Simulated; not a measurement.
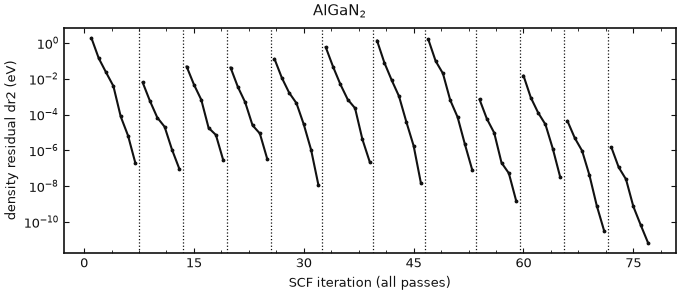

The plot shows the SCF iterations of a calculation: density residual dr2. Each stretch between dotted lines is the SCF of one geometry step of a relaxation. The starting density is a sum of atomic densities corrected by a trained network.

AlGaN2 (4 atoms in the cell), run with an electronic-structure code.

```
crystal:
  lattice:
    - [2.20267376, 0.0, 0.0]
    - [-1.10133688, 1.90757143, 0.0]
    - [0.0, 0.0, 3.42475925]
  atoms:
    - { symbol: Al, position: [0.0, 0.0, 1.0014744654] }
    - { symbol: Ga, position: [0.6666666667, 0.3333333333, 0.4991705508] }
    - { symbol: "N", position: [0.6666666667, 0.3333333333, 0.1105516836] }
    - { symbol: "N", position: [0.0, 0.0, 0.6252033101] }
basis:
  ecutwfc: 420
kpoints:
  mp_grid: { grid: [12, 12, 6] }
hamiltonian:
  xc: pbesol
scf:
  occupations: { method: gaussian, width: 0.02 }
  max_iter: 60
output:
  forces: true
  eigenvalues: true
  stress: true
relax:
  adjacent_minimum: "off"
  f_tol: 0.008
  max_steps: 40
```

Launched with:
```bash
dft run input.yaml --threads 1 --pin off --max-ram 2560MiB --backend cpu --events-out ev --progress --plain --runs-dir out
```

Q: Was self-consistency reached?

A: Converged, in 77 iterations in all. There are 12 passes, of 7, 6, 6, 6, 7, 7, 7, 7, 6, 6, 6 and 6 iterations. In pass 1, the residual falls at every step. The relaxation met its thresholds.

Q: Is anything amiss with this input?

A: The input holds a fault (a lattice far too small). The SCF closed all the same, which doesn't make the results meaningful for the real system.

Time and hardware: the run behind this (4 atoms in its input) took 57 s on one thread of Arm Neoverse V2, with a peak memory of 0.32 GiB. The host was shared, so the time is rough. The program was a development build.
